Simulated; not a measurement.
```
Ga P
1.0
     5.60128    0.00000    0.00000
     0.00000    0.00000   -5.60128
     0.00000    5.60128    0.00000
Ga P
4 4
Direct
  0.50000 0.50000 0.00000
  0.00000 0.50000 0.50000
  0.00000 0.00000 0.00000
  0.50000 0.00000 0.50000
  0.75000 0.75000 0.25000
  0.25000 0.75000 0.75000
  0.25000 0.25000 0.25000
  0.75000 0.25000 0.75000
```

Space group F-43m; computed pressure about −4 GPa in this cell.

Level of theory: DFT PBE, scalar-relativistic, plane waves, PAW.

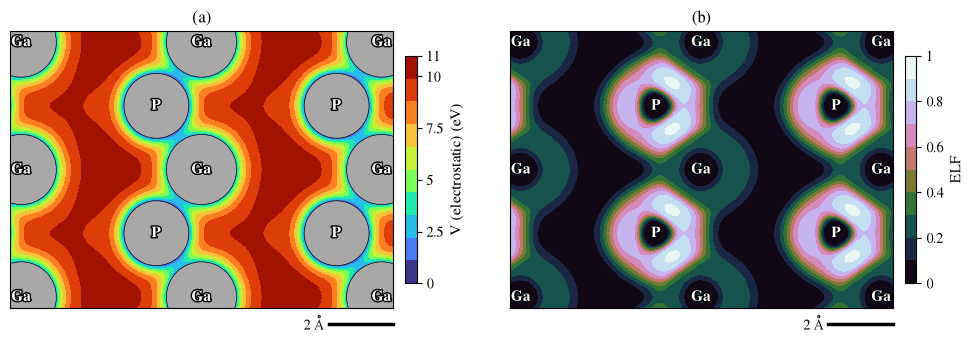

GaP. (a) electrostatic potential (local pseudopotential plus Hartree) felt by an electron; (b) electron localisation function on the (101) plane of the conventional cell. Grey discs cover the atomic cores in the potential map.

In a PAW calculation such maps are meaningful between the atoms, not at the nuclei.

Question: What does the map show?

Answer:
- The section cuts through Ga and P sites.
- Ga–P (2.43 Å): the ELF peaks at about 0.90 in the valence shell of P, 0.9 Å from its nucleus, and is about 0.75 at the midpoint.
- The features right at Ga lie inside the PAW spheres, where the map follows smoothed inner orbitals and isn't to be read closely.
- Outside the cores the potential energy rises away from the atoms and is highest about 2.4 Å from the nearest atoms; its zero is arbitrary.

Question: Metal or insulator at this level of theory?

Answer: It is gapped, with a Kohn–Sham gap of 1.2 eV on the k-point mesh (the band edges may lie off the mesh, which would make the gap smaller).

The PBE single point behind this (2 atoms in its input) took 7.2 s on one thread of Arm Neoverse N1, with a peak memory of 0.32 GiB. The command was `dft run input.yaml --threads 1 --pin off --max-ram 2048MiB --backend cpu --events-out ev --progress --plain --runs-dir out`. The host was shared, and the program was a development build.
